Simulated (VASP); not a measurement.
# Electron bands of TiP, by element

TiP, hexagonal, space group P6₃/mmc (No. 194), a = 3.559 Å and c = 11.905 Å. A PBEsol calculation by VASP (10 × 10 × 3 k-points). The size of the dots shows how much of each state lies on each element, as shares of the weight projected on atoms.

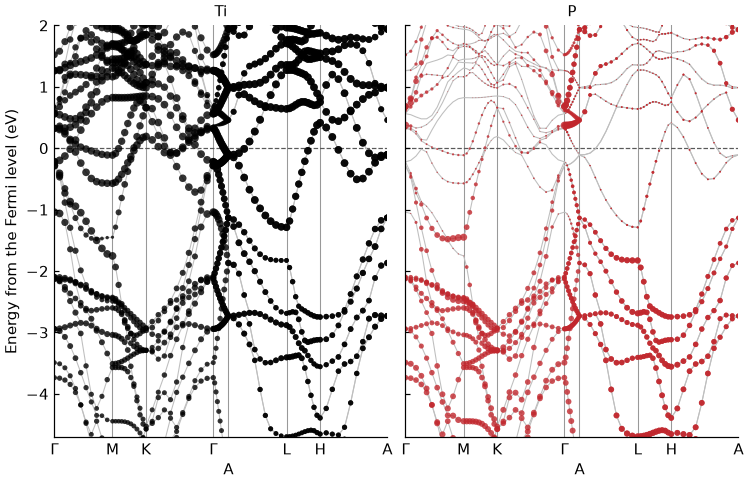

Within 0.3 eV of the Fermi level the states on these lines have 97 % of their weight on Ti and 3 % on P.

Cost of the run (VASP, SCF and bands, PBEsol, TiP, 8 atoms, k-mesh 10×10×3, cutoff 400 eV): 64 s of wall time on 8 MPI ranks of Intel Xeon Platinum 8259CL at 2.50GHz (Skylake/Cascade Lake), shared host.
